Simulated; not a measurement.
# Gd₃SnC: magnetic order against temperature

Gd₃SnC in the cubic space group Pm3̄m, a = 4.947 Å. Classical Heisenberg spins (648 of them), simulated by Monte Carlo with exchange couplings computed with LDA with a Hubbard term (U − J = 6.0 eV on Gd, a chosen value on which the result depends).

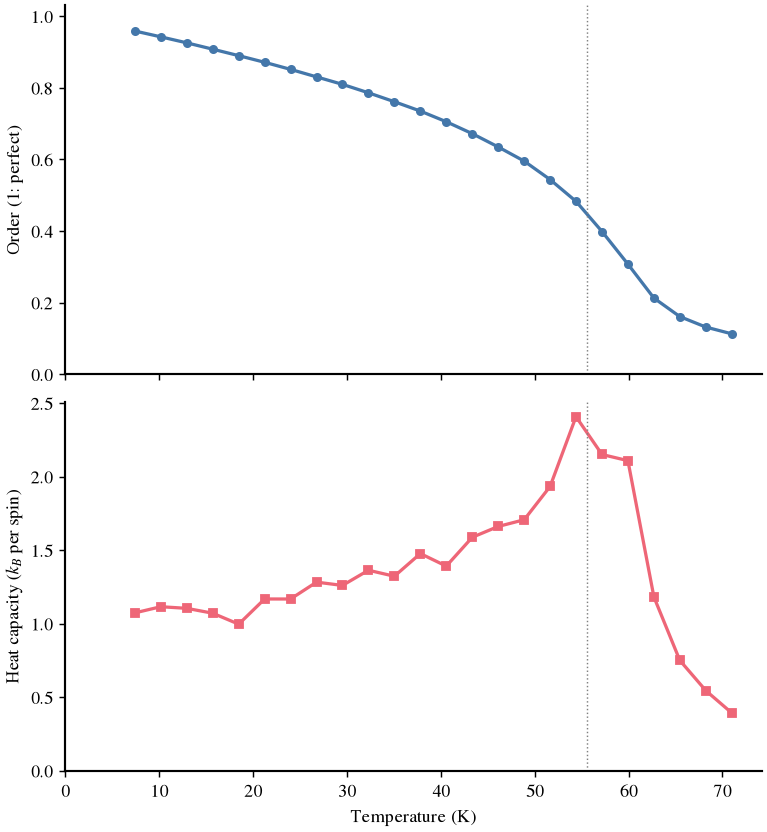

The heat capacity peaks near 56 K, where the ferromagnetic order breaks down. Mean-field theory with the same couplings puts the transition at 75 K, about 40 % higher, because it leaves out the fluctuations of neighbouring spins. Couplings and temperature belong to the order that was computed; the real material may order differently. Above the peak a little order remains because the simulated piece of crystal is finite, and the scatter of the points is statistical. Towards low temperature the heat capacity tends to one k_B per spin, not to zero: the spins are classical vectors.

The run says nothing on whether this crystal structure is the stable one.

Run time: 10 min on 4 threads of Arm Neoverse V2, shared host (SCF, exchange couplings and bands, from a saved state, LDA+U, spin-polarised, Gd3SnC, 5 atoms, k-mesh 8×8×8, cutoff 420 eV). The earlier runs whose files it reads are not counted.
